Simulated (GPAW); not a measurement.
# Bands of GaAs along high-symmetry lines with and without spin–orbit coupling

GaAs (space group F4̄3m, No. 216), a = 5.654 Å. Bands by PBE in GPAW; spin–orbit coupling was added to the finished states, not iterated to self-consistency. Each panel has its zero at its own valence-band top.

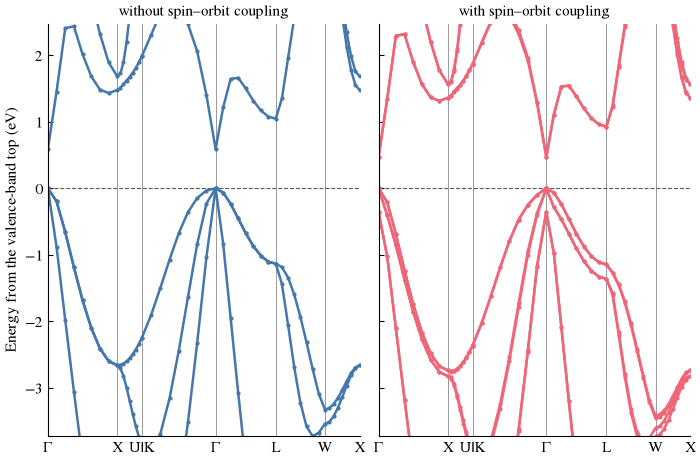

With spin–orbit coupling the gap on this path goes from 0.59 to 0.47 eV. The valence-band top, at Γ, is threefold degenerate without the coupling and splits by 0.35 eV with it.

Values given without a source come from calculations.

Measured cost of this study's runs, whether or not they are used above (GPAW, PBE, GaAs, 2 atoms, cutoff 450 eV), all on 8 MPI ranks of Arm Neoverse V1, shared host:

| run | k-mesh | wall time |
| --- | --- | --- |
| SCF | 8×8×8 | 3.8 s |
| bands | – | 4 s |

Each time is that of one step. Some steps read the files of earlier runs, which need not all be listed here.
